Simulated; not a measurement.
System: TiS (P-6m2), space group P-6m2.

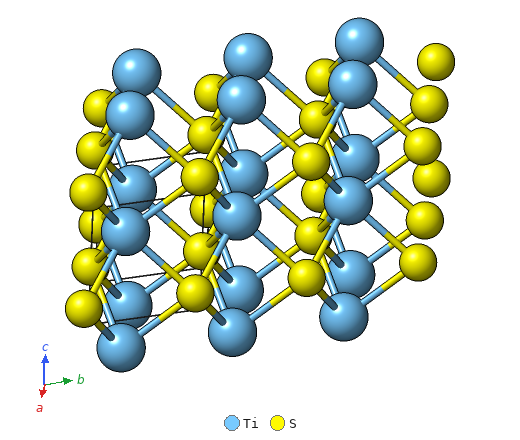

The structure (titanium blue, sulfur yellow). Bonds to atoms that aren't drawn are left out. 2×3×2 cells are drawn. Some periodic images of atoms are drawn too.

```yaml
crystal:
  lattice:
    - [3.22009, 0.00000, 0.00000]
    - [-1.61004, 2.78868, 0.00000]
    - [0.00000, 0.00000, 3.18529]
  atoms:
    - { symbol: Ti, position: [0.66667, 0.33333, 0.00000] }
    - { symbol: S, position: [0.00000, 0.00000, 0.50000] }
```

Level of theory: DFT PBEsol, scalar-relativistic, plane waves, PAW; PAW set soft_1. Settings: cutoff 420 eV, 9×9×8 k-mesh, Methfessel-Paxton occupations, smearing width 0.2 eV, 12×12×12 scattering mesh, 3×3×2 q-mesh, PAW set soft 1. The crystal may be a metal at this level alone. The resistivity is not converged: the component that moves most changes by 24 % between the two finest meshes at 300 K.

Q: Predict the Eliashberg function α²F against phonon energy.

λ = 2∫α²F(ω)/ω dω weights soft modes most: the lower half of the spectrum holds 24 % of the area but 47 % of λ. The coupling constant from the curve is λ = 0.036; modes below 27.9 meV give half. The most distinct maxima of the Eliashberg function α²F (α²F) lie at 35.0, 42.0, 45.5, 47.1 and 49.0 meV, the highest at 47.1 meV.

The Eliashberg function α²F has structure finer than the step of the table below, so its rows give means over 2.5 meV, whole bins alone (the curve runs from 0.195 to 49.8 meV). Peaks (meV: height): α²F 30.67: 0.0188, 34.96: 0.0254, 41.99: 0.0311, 45.51: 0.0479, 47.07: 0.0528, 49.03: 0.0524; α²F tr 28.71: 0.0489, 34.96: 0.0754, 41.99: 0.073, 45.51: 0.170, 47.07: 0.129, 49.03: 0.117.

Table of Eliashberg function α²F by phonon energy; means over each step:

```csv
phonon energy (meV),α²F,α²F tr
2.5,5.1e-5,9.4e-6
5.0,8.7e-4,2.3e-4
7.5,0.00367,0.00119
10.0,0.00569,0.00246
12.5,0.00665,0.00325
15.0,0.00682,0.00389
17.5,0.00718,0.00476
20.0,0.00723,0.00586
22.5,0.00650,0.00770
25.0,0.00531,0.00927
27.5,0.0106,0.0239
30.0,0.0135,0.0316
32.5,0.00814,0.0208
35.0,0.0158,0.0481
37.5,0.00272,0.0113
40.0,0.00714,0.0243
42.5,0.0157,0.0334
45.0,0.0222,0.0686
47.5,0.0366,0.0736
```

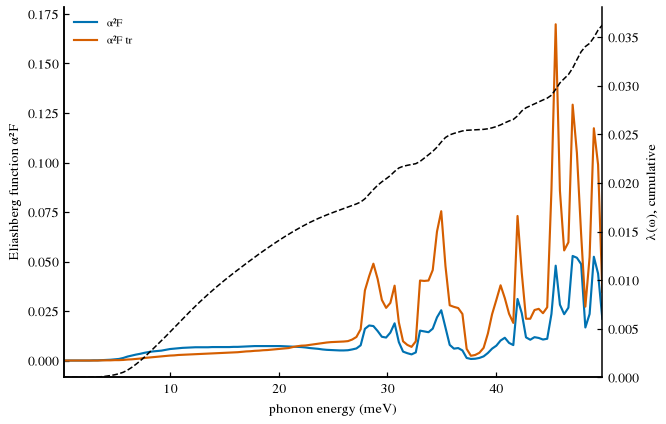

Eliashberg function α²F against phonon energy. The dashed line is the running λ.

Run time: 53 s on 4 threads of Arm Neoverse V2, shared host (DFPT phonons and electron-phonon coupling, PBEsol, TiS, 2 atoms, k-mesh 9×9×8, cutoff 420 eV, q-mesh 3×3×2, dense mesh 12×12×12).

[Logs are printed without paths, hosts, clocks, repeated set-up lines and the standing remarks that a program may print on its own settings, such as how far it seeks lower states.]

[Hosts, paths, dates, database ids (printed as entryN), source tags and the programs' standing remarks are cut or masked in the printed files.]
